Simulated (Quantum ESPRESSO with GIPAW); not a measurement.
# ¹⁹F NMR spectrum of BaF₂, calculated

Frankdicksonite (BaF₂) in the cubic space group Fm3̄m. GIPAW with PBEsol, as programmed for Quantum ESPRESSO, gave the shielding tensors, after atoms and cell had been relaxed. Shifts (zero: CFCl₃) follow from the shieldings by a line fitted to 13 measured values of other solids, which scatter about it by 4.9 ppm. The spectrum is drawn from the tensors for spinning at 50 kHz in 9.4 T, with lines 2.0 ppm wide; couplings between nuclei are left out.

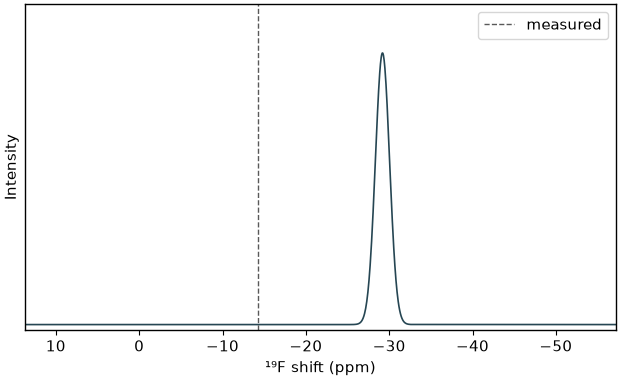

All F atoms are equivalent, each with four Ba at 2.66 Å.

Measured shift (dashed): −14.3 ppm, in “NMR parameters in alkali, alkaline earth and rare earth fluorides from first principle calculations” (2011, arXiv:1105.1645). The calculation misses it by 14.9 ppm.

Measured cost of this study's runs, whether or not they are used above (PBEsol, BaF2, 3 atoms, k-mesh 5×5×5, cutoff 55 Ry), all on 2 MPI ranks of Arm Neoverse V1, shared host:

| program | run | wall time |
| --- | --- | --- |
| Quantum ESPRESSO's pw.x | SCF | 12 s |
| Quantum ESPRESSO's gipaw.x | NMR shieldings | 79 s |

Each time is that of one step. Some steps read the files of earlier runs, which need not all be listed here.

[This study's Quantum ESPRESSO runs used a patched development version (8.0dev).]
